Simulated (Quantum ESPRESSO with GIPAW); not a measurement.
# 29Si and 15N NMR of Si3N4, calculated

Wanted: NMR shieldings for each site of Si3N4.

Calculated with Quantum ESPRESSO with GIPAW 8.0dev (patched build); DFT, PBEsol, plane-wave PAW (pslibrary 1.0.0 recipes), scalar-relativistic, GIPAW; a patched development version of the program.

### 1. The structure

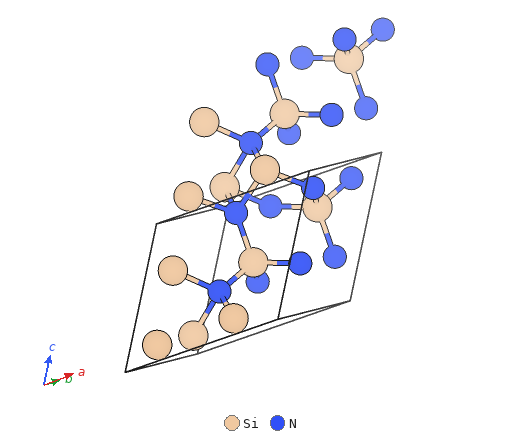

Start, viewed slightly off an axis; silicon light orange, nitrogen blue. 1×1×2 cells are drawn. Bonds to atoms that aren't drawn are left out.

The cell is an entry of the Crystallography Open Database; it need not be the form that is stable at ambient conditions.

A relaxation of the atoms beforehand (Quantum ESPRESSO with GIPAW) moved none by more than 0.003 Å.

### 2. Self-consistent run

The shielding is a linear response of the occupied states, which this run provides. It is converged far beyond what an energy needs, since the response uses the wavefunctions themselves. No empty states are asked for: the response is solved without them. The mesh has a spacing of 0.29 Å⁻¹ at most. The PAW files were made with ld1.x from the pslibrary 1.0.0 recipes, with GIPAW reconstruction switched on.

Input file scf.in:

```
&control
  calculation = 'scf'
  prefix = 'x'
  outdir = './tmp/'
  pseudo_dir = './'
/
&system
  ibrav = 0
  nat = 14
  ntyp = 2
  ecutwfc = 55
  ecutrho = 340
  nbnd = 32
/
&electrons
  conv_thr = 1.0d-10
  mixing_beta = 0.7
  electron_maxstep = 100
/
ATOMIC_SPECIES
  Si 28.085 Si.pbesol-n-kjpaw_psl.1.0.0-gipaw.UPF
  N 14.007 N.pbesol-n-kjpaw_psl.1.0.0-gipaw.UPF
CELL_PARAMETERS angstrom
  0.00000000 3.83825000 3.83825000
  3.83825000 0.00000000 3.83825000
  3.83825000 3.83825000 0.00000000
ATOMIC_POSITIONS crystal
  Si 0.75000000 0.75000000 0.75000000
  Si 0.50000000 0.50000000 0.50000000
  Si 0.12500000 0.62500000 0.12500000
  Si 0.12500000 0.12500000 0.62500000
  Si 0.62500000 0.12500000 0.12500000
  Si 0.12500000 0.12500000 0.12500000
  N 0.36770598 0.36770598 0.89688205
  N 0.88229402 0.35311795 0.88229402
  N 0.36770598 0.36770598 0.36770598
  N 0.35311795 0.88229402 0.88229402
  N 0.36770598 0.89688205 0.36770598
  N 0.88229402 0.88229402 0.35311795
  N 0.89688205 0.36770598 0.36770598
  N 0.88229402 0.88229402 0.88229402
K_POINTS automatic
  5 5 5 0 0 0
```

On the command line:

```bash
$ mpirun -np 4 pw.x -nk 4 -in scf.in > scf.out
```

Log:

```text
[...]
as large as its charge; the limit is 4.5
     Functions over the limit replaced by smooth ones with the moment of the charge, as mend_augmentation asks: 2
     This moves results (see INPUT_PW). Waves and levels in the save fit builds from 8.0dev_s219 on
     using ibrav=0 with symmetry is DISCOURAGED, use correct ibrav instead

     bravais-lattice index     =            0
     lattice parameter (alat)  =      10.2576  a.u.
     unit-cell volume          =     763.1789 (a.u.)^3
     number of atoms/cell      =           14
     number of atomic types    =            2
     number of electrons       =        64.00
     number of Kohn-Sham states=           32
     kinetic-energy cutoff     =      55.0000  Ry
     charge density cutoff     =     340.0000  Ry
     scf convergence threshold =      1.0E-10
     mixing beta               =       0.7000
     number of iterations used =            8  plain     mixing
     Exchange-correlation= SLA-PW-PSX-PSC
                           (   1   4  10   8   0   0   0)
[...]
Si                4.00    28.08500     Si( 1.00)
     N                 5.00    14.00700     N ( 1.00)

     48 Sym. Ops., with inversion, found (24 have fractional translation)
[...]
number of k points=    10
[...]
Dense  grid:    81043 G-vectors     FFT dimensions: (  64,  64,  64)

     Smooth grid:    42087 G-vectors     FFT dimensions: (  60,  60,  60)

     Check: negative core charge=   -0.000004

     Initial potential from superposition of free atoms

     starting charge      63.9967, renormalised to      64.0000
     Starting wfcs are   56 randomized atomic wfcs

     Self-consistent Calculation

     iteration #  1     ecut=    55.00 Ry     beta= 0.70
     Davidson diagonalization with overlap
     ethr =  1.00E-02,  avg # of iterations =  2.0

     total energy              =    -496.17206115 Ry
     estimated scf accuracy    <       3.08016521 Ry

     iteration #  2     ecut=    55.00 Ry     beta= 0.70
     Davidson diagonalization with overlap
     ethr =  4.81E-03,  avg # of iterations =  2.0

     total energy              =    -497.20670571 Ry
     estimated scf accuracy    <       1.30428559 Ry

     iteration #  3     ecut=    55.00 Ry     beta= 0.70
     Davidson diagonalization with overlap
     ethr =  2.04E-03,  avg # of iterations =  2.0

     total energy              =    -497.38285293 Ry
     estimated scf accuracy    <       0.02716863 Ry

[...]
total energy              =    -497.39769973 Ry
[...]
iteration # 13     ecut=    55.00 Ry     beta= 0.70
     Davidson diagonalization with overlap
     ethr =  3.60E-12,  avg # of iterations =  2.6

     total energy              =    -497.39769973 Ry
     estimated scf accuracy    <          1.3E-10 Ry

     iteration # 14     ecut=    55.00 Ry     beta= 0.70
     Davidson diagonalization with overlap
     ethr =  2.06E-13,  avg # of iterations =  3.6

     End of self-consistent calculation
     [one-electron energies left out]

!    total energy              =    -497.39769973 Ry
     total all-electron energy =     -4348.203505 Ry
     estimated scf accuracy    <          4.7E-11 Ry

     The total energy is the sum of the following terms:
     one-electron contribution =      32.53090869 Ry
     hartree contribution      =      34.97482295 Ry
     xc contribution           =     -84.78758236 Ry
     ewald contribution        =    -211.87843268 Ry
     one-center paw contrib.   =    -268.23741633 Ry

     convergence has been achieved in  14 iterations
[...]
JOB DONE.
```

It took 43 s on 4 MPI ranks of Arm Neoverse V1, shared host; peak memory 0.73 GiB.

It converged in 14 cycles to an estimated accuracy of 5e-11 Ry, on 10 irreducible k-points.

### 3. Shieldings

The job finds the current that a weak uniform field induces (applied as a long wave, q_gipaw) and the field that this current makes at each nucleus. On atoms with p or d valence electrons much of the paramagnetic part arises close to the nucleus, where the PAW partial waves rebuild the true states. pawproj makes the reconstruction use the PAW data sets' own projectors.

Input file nmr.in:

```
&inputgipaw
  job = 'nmr'
  prefix = 'x'
  tmp_dir = './tmp/'
  restart_mode = 'from_scratch'
  verbosity = 'low'
  q_gipaw = 0.01
  spline_ps = .true.
  conv_threshold = 1.0d-11
  use_nmr_macroscopic_shape = .false.
  pawproj(1) = .true.
  pawproj(2) = .true.
/
```

On the command line:

```bash
$ mpirun -np 4 gipaw.x -in nmr.in > nmr.out
```

Log:

```text
[banner, memory and clock lines left out]
[a note of our patched build left out]

     Parallelizing q-star over 1 images

     IMPORTANT: XC functional enforced from input :
     Exchange-correlation= PBESOL
                           (   1   4  10   8   0   0   0)
     Any further DFT definition will be discarded
     Please, verify this is what you really want

     In N.pbesol-n-kjpaw_psl.1.0.0-gipaw.UPF the largest augmentation function (projectors 1 and 4, L = 1) is 9.4 times
     as large as its charge; the limit is 4.5
     Functions over the limit replaced by smooth ones with the moment of the charge, as in the saved run: 2

     Check: negative core charge=   -0.000004
[...]
alpha_pv=     38.4310 eV

     spline_ps is .false., expect some extrapolation errors

     q-space interpolation up to    66.00 Rydberg

     GIPAW job: nmr
     NMR macroscopic correction: no
[...]
Computing the magnetic susceptibility     isolve=0    ethr=  0.1000E-10
     Starting from scratch
     k-point #    1 of    10      pool #  1    cpu time:       1.4
[...]
End of magnetic susceptibility calculation

     f-sum rule (1st term):
           -63.1558          0.0000          0.0000
             0.0000        -63.1558          0.0000
             0.0000          0.0000        -63.1558

     f-sum rule (2nd term):
            -1.0350         -0.0000         -0.0000
            -0.0000         -1.0350         -0.0000
            -0.0000         -0.0000         -1.0350

     f-sum rule (should be   -64.1715):
           -64.1908          0.0000          0.0000
             0.0000        -64.1908          0.0000
             0.0000          0.0000        -64.1908

[... susceptibilities left out ...]
     Contributions to the NMR chemical shifts: -------------------------------

     Macroscopic shape contribution in ppm:                    0.00
             0.0000          0.0000          0.0000
             0.0000          0.0000          0.0000
             0.0000          0.0000          0.0000

     Core contribution in ppm:

     Atom  1  Si  pos: (  1.060660  1.060660  1.060660)  core sigma:         836.91
     Atom  2  Si  pos: (  0.707107  0.707107  0.707107)  core sigma:         836.91
     Atom  3  Si  pos: (  0.530330  0.176777  0.530330)  core sigma:         836.91
     Atom  4  Si  pos: (  0.530330  0.530330  0.176777)  core sigma:         836.91
     Atom  5  Si  pos: (  0.176777  0.530330  0.530330)  core sigma:         836.91
     Atom  6  Si  pos: (  0.176777  0.176777  0.176777)  core sigma:         836.91
     Atom  7  N   pos: (  0.894199  0.894199  0.520015)  core sigma:         235.22
     Atom  8  N   pos: (  0.873568  1.247752  0.873568)  core sigma:         235.22
     Atom  9  N   pos: (  0.520015  0.520015  0.520015)  core sigma:         235.22
     Atom 10  N   pos: (  1.247752  0.873568  0.873568)  core sigma:         235.22
     Atom 11  N   pos: (  0.894199  0.520015  0.894199)  core sigma:         235.22
     Atom 12  N   pos: (  0.873568  0.873568  1.247752)  core sigma:         235.22
     Atom 13  N   pos: (  0.520015  0.894199  0.894199)  core sigma:         235.22
     Atom 14  N   pos: (  1.247752  1.247752  1.247752)  core sigma:         235.22

     Bare contribution in ppm:

     Atom  1  Si  pos: (  1.060660  1.060660  1.060660)  bare sigma:         -30.60
[...]
Atom  2  Si  pos: (  0.707107  0.707107  0.707107)  bare sigma:         -30.60
[...]
Atom  3  Si  pos: (  0.530330  0.176777  0.530330)  bare sigma:         -26.99
[...]
Atom  4  Si  pos: (  0.530330  0.530330  0.176777)  bare sigma:         -26.99
[...]
Atom  5  Si  pos: (  0.176777  0.530330  0.530330)  bare sigma:         -26.99
[...]
Atom  6  Si  pos: (  0.176777  0.176777  0.176777)  bare sigma:         -26.99
[...]
Atom  7  N   pos: (  0.894199  0.894199  0.520015)  bare sigma:          -0.04
[...]
Atom  8  N   pos: (  0.873568  1.247752  0.873568)  bare sigma:          -0.04
[...]
Atom  9  N   pos: (  0.520015  0.520015  0.520015)  bare sigma:          -0.04
[...]
Atom 10  N   pos: (  1.247752  0.873568  0.873568)  bare sigma:          -0.04
[...]
Atom 11  N   pos: (  0.894199  0.520015  0.894199)  bare sigma:          -0.04
[...]
Atom 12  N   pos: (  0.873568  0.873568  1.247752)  bare sigma:          -0.04
[...]
Atom 13  N   pos: (  0.520015  0.894199  0.894199)  bare sigma:          -0.04
[...]
Atom 14  N   pos: (  1.247752  1.247752  1.247752)  bare sigma:          -0.04
[...]
Diamagnetic contribution in ppm:

     Atom  1  Si  pos: (  1.060660  1.060660  1.060660)  dia sigma:           1.82
[...]
Atom  2  Si  pos: (  0.707107  0.707107  0.707107)  dia sigma:           1.82
[...]
Atom  3  Si  pos: (  0.530330  0.176777  0.530330)  dia sigma:           1.78
[...]
Atom  4  Si  pos: (  0.530330  0.530330  0.176777)  dia sigma:           1.78
[...]
Atom  7  N   pos: (  0.894199  0.894199  0.520015)  para sigma:         -85.67
[...]
Atom  8  N   pos: (  0.873568  1.247752  0.873568)  para sigma:         -85.67
[...]
Atom  9  N   pos: (  0.520015  0.520015  0.520015)  para sigma:         -85.67
[...]
Atom 10  N   pos: (  1.247752  0.873568  0.873568)  para sigma:         -85.67
[...]
Atom 11  N   pos: (  0.894199  0.520015  0.894199)  para sigma:         -85.67
[...]
Atom 12  N   pos: (  0.873568  0.873568  1.247752)  para sigma:         -85.67
[...]
Atom 13  N   pos: (  0.520015  0.894199  0.894199)  para sigma:         -85.67
[...]
Atom 14  N   pos: (  1.247752  1.247752  1.247752)  para sigma:         -85.67
[...]
Paramagnetic US occ-occ contribution in ppm:

     Atom  1  Si  pos: (  1.060660  1.060660  1.060660)  para_oo sigma:          -2.75
[...]
Atom  2  Si  pos: (  0.707107  0.707107  0.707107)  para_oo sigma:          -2.75
[...]
Atom  3  Si  pos: (  0.530330  0.176777  0.530330)  para_oo sigma:          -1.01
[...]
Atom  4  Si  pos: (  0.530330  0.530330  0.176777)  para_oo sigma:          -1.01
[...]
Atom  5  Si  pos: (  0.176777  0.530330  0.530330)  para_oo sigma:          -1.01
[...]
Atom  6  Si  pos: (  0.176777  0.176777  0.176777)  para_oo sigma:          -1.01
[...]
Atom  7  N   pos: (  0.894199  0.894199  0.520015)  para_oo sigma:          -0.72
[...]
Atom  8  N   pos: (  0.873568  1.247752  0.873568)  para_oo sigma:          -0.72
[...]
Atom  9  N   pos: (  0.520015  0.520015  0.520015)  para_oo sigma:          -0.72
[...]
Atom 10  N   pos: (  1.247752  0.873568  0.873568)  para_oo sigma:          -0.72
[...]
Atom 11  N   pos: (  0.894199  0.520015  0.894199)  para_oo sigma:          -0.72
[...]
Atom 12  N   pos: (  0.873568  0.873568  1.247752)  para_oo sigma:          -0.72
[...]
Atom 13  N   pos: (  0.520015  0.894199  0.894199)  para_oo sigma:          -0.72
[...]
Atom 14  N   pos: (  1.247752  1.247752  1.247752)  para_oo sigma:          -0.72
[...]
Paramagnetic US L_R Q_R contribution in ppm:

     Atom  1  Si  pos: (  1.060660  1.060660  1.060660)  para_lq sigma:          11.09
[...]
Atom  2  Si  pos: (  0.707107  0.707107  0.707107)  para_lq sigma:          11.09
[...]
Atom  3  Si  pos: (  0.530330  0.176777  0.530330)  para_lq sigma:          15.64
[...]
Atom  4  Si  pos: (  0.530330  0.530330  0.176777)  para_lq sigma:          15.64
[...]
Atom  5  Si  pos: (  0.176777  0.530330  0.530330)  para_lq sigma:          15.64
[...]
Atom  6  Si  pos: (  0.176777  0.176777  0.176777)  para_lq sigma:          15.64
[...]
Atom  7  N   pos: (  0.894199  0.894199  0.520015)  para_lq sigma:         -49.81
[...]
Atom  8  N   pos: (  0.873568  1.247752  0.873568)  para_lq sigma:         -49.81
[...]
Atom  9  N   pos: (  0.520015  0.520015  0.520015)  para_lq sigma:         -49.81
[...]
Atom 10  N   pos: (  1.247752  0.873568  0.873568)  para_lq sigma:         -49.81
[...]
Atom 11  N   pos: (  0.894199  0.520015  0.894199)  para_lq sigma:         -49.81
[...]
Atom 12  N   pos: (  0.873568  0.873568  1.247752)  para_lq sigma:         -49.81
[...]
Atom 13  N   pos: (  0.520015  0.894199  0.894199)  para_lq sigma:         -49.81
[...]
Atom 14  N   pos: (  1.247752  1.247752  1.247752)  para_lq sigma:         -49.81
[...]
Total NMR chemical shifts in ppm: ---------------------------------------
     (adopting the Simpson convention for anisotropy and asymmetry)-----------

     Atom  1  Si  pos: (  1.060660  1.060660  1.060660)  Total sigma:         381.15
           381.1485         -0.0000         -0.0000
            -0.0000        381.1485          0.0000
            -0.0000         -0.0000        381.1485

     Si      1    anisotropy:      0.00    eta:    0.0000
[...]
Atom  2  Si  pos: (  0.707107  0.707107  0.707107)  Total sigma:         381.15
[... its tensor is left out ...]
     Atom  3  Si  pos: (  0.530330  0.176777  0.530330)  Total sigma:         563.00
           562.9958         -1.7028          1.7028
            -1.7028        562.9958         -1.7028
             1.7028         -1.7028        562.9958

     Si      3    anisotropy:      5.11    eta:    0.0000
[...]
Atom  4  Si  pos: (  0.530330  0.530330  0.176777)  Total sigma:         563.00
[... its tensor is left out ...]
     Atom  5  Si  pos: (  0.176777  0.530330  0.530330)  Total sigma:         563.00
[... its tensor is left out ...]
     Atom  6  Si  pos: (  0.176777  0.176777  0.176777)  Total sigma:         563.00
[... its tensor is left out ...]
     Atom  7  N   pos: (  0.894199  0.894199  0.520015)  Total sigma:         106.10
           106.1049          5.2653         -5.2653
             5.2653        106.1049         -5.2653
            -5.2653         -5.2653        106.1049

     N       7    anisotropy:     15.80    eta:    0.0000
[...]
Atom  8  N   pos: (  0.873568  1.247752  0.873568)  Total sigma:         106.10
[... its tensor is left out ...]
     Atom  9  N   pos: (  0.520015  0.520015  0.520015)  Total sigma:         106.10
[... its tensor is left out ...]
     Atom 10  N   pos: (  1.247752  0.873568  0.873568)  Total sigma:         106.10
[... its tensor is left out ...]
     Atom 11  N   pos: (  0.894199  0.520015  0.894199)  Total sigma:         106.10
[... its tensor is left out ...]
     Atom 12  N   pos: (  0.873568  0.873568  1.247752)  Total sigma:         106.10
[... its tensor is left out ...]
     Atom 13  N   pos: (  0.520015  0.894199  0.894199)  Total sigma:         106.10
[... its tensor is left out ...]
     Atom 14  N   pos: (  1.247752  1.247752  1.247752)  Total sigma:         106.10
[... its tensor is left out ...]
```

Run time: 6.6 min. Hardware: 4 MPI ranks; peak memory 0.46 GiB.

The f-sum rule is met to 0.019 of 64.2 (0.03 %). Converged shieldings require that this miss be small, but a small miss does not prove them. This build smooths some augmentation functions of the files as it reads them, which, it says, moves results; by how much was not measured here.

From the symmetric part of each tensor, with principal values σ11 ≤ σ22 ≤ σ33: σ_iso is their mean, the span is σ33 − σ11 and the skew 3(σ_iso − σ22)/span. (gipaw.x prints an anisotropy in another convention.)

| site | atom no. | atoms in cell | σ_iso (ppm) | span (ppm) | skew |
| --- | --- | --- | --- | --- | --- |
| Si(1) | 1 | 2 | 381.1 | 0.0 | - |
| Si(2) | 3 | 4 | 563.0 | 5.1 | 1.00 |
| N | 7 | 8 | 106.1 | 15.8 | 1.00 |

The macroscopic shape term is switched off. For a spherical sample the valence susceptibility of this run would add about 9 ppm to every site, a rough estimate, since the susceptibility converges slowly and lacks part of the PAW terms. Differences within the crystal don't depend on it, but shieldings of different compounds can't be compared to better than a few ppm without it.

Si(1) sits on cubic site symmetry, where the tensor must be isotropic. An axis of order three or more runs through Si(2) and N, so two principal values coincide and the skew is ±1. In this run the largest span is that of N (site symmetry 3m), with principal values 100.8, 100.8 and 116.6 ppm.

### 4. Sites, surroundings and shifts

Covalently bonded atoms count as neighbours within 1.18 times the sum of their radii. Otherwise a cation's neighbours lie within 1.2 times its shortest bond (1.3 for large cations, each anion's radius taken off where they differ), and an anion's are the cations that count it.

| site | atom no. | atoms in cell | surroundings | bonds (Å) | σ_iso (ppm) |
| --- | --- | --- | --- | --- | --- |
| Si(1) | 1 | 2 | SiN4 | 1.759 | 381.1 |
| Si(2) | 3 | 4 | SiN6 | 1.865 | 563.0 |
| N | 7 | 8 | bound to Si4 | 1.76 to 1.86 | 106.1 |

By surroundings the Si shieldings are 4-coordinate: 381.1; 6-coordinate: 563.0 ppm.

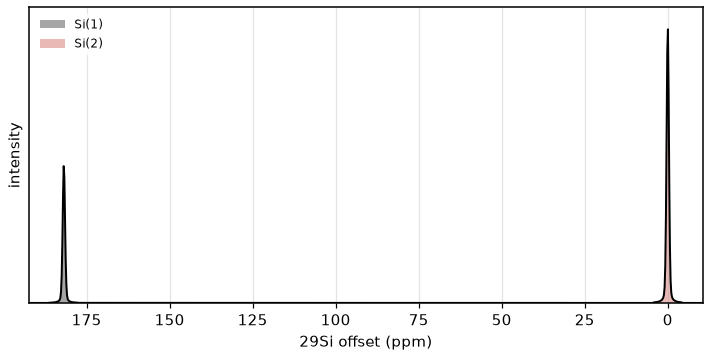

Simulated spectrum: 29Si MAS at 20 kHz, 18.8 T (159.2 MHz), lines broadened by 0.8 ppm; the axis counts ppm from the isotropic position of Si(2), as −Δσ; rigid lattice, with dipolar and J couplings left out. Lines over 1.5 % of the strongest (ppm: area): 181.8: 0.50, 0.0: 1.00.

At this broadening the 2 isotropic lines are resolved.

### 5. Results

| Item | Value |
| --- | --- |
| 29Si shielding without shape term | 381.1, 563.0 ppm |
| 15N shielding without shape term | 106.1 ppm |

What this shows: 29Si has 2 sites, in the ratio 1:2: Si(1) (SiN4) at a shielding of 381.1 and Si(2) (SiN6) at a shielding of 563.0 ppm, shape term left out. A shift needs a reference, δ = σ_ref − σ, fixed on measured compounds; for 29Si of this kind at this level too few were at hand, or they scattered too widely about a line, so none is given. No sound run at another cutoff or mesh is at hand, so convergence rests on the f-sum rule and on experience with these files. This build of gipaw.x prints that it is not audited and that its numbers are no references by themselves. It also reports spline_ps as false although the input sets it; why was not traced.

[Banner, clock, file and message-heading lines were taken out of the pw.x and gipaw.x logs.]

[Logs are printed without paths, hosts, clocks, repeated set-up lines and the standing remarks that a program may print on its own settings, such as how far it seeks lower states.]

[Hosts, paths, dates, database ids (printed as entryN), source tags and the programs' standing remarks are cut or masked in the printed files.]

[Where no reference line passes its bar on scatter, no shift is given, so a measured shift of this compound may stand uncompared.]
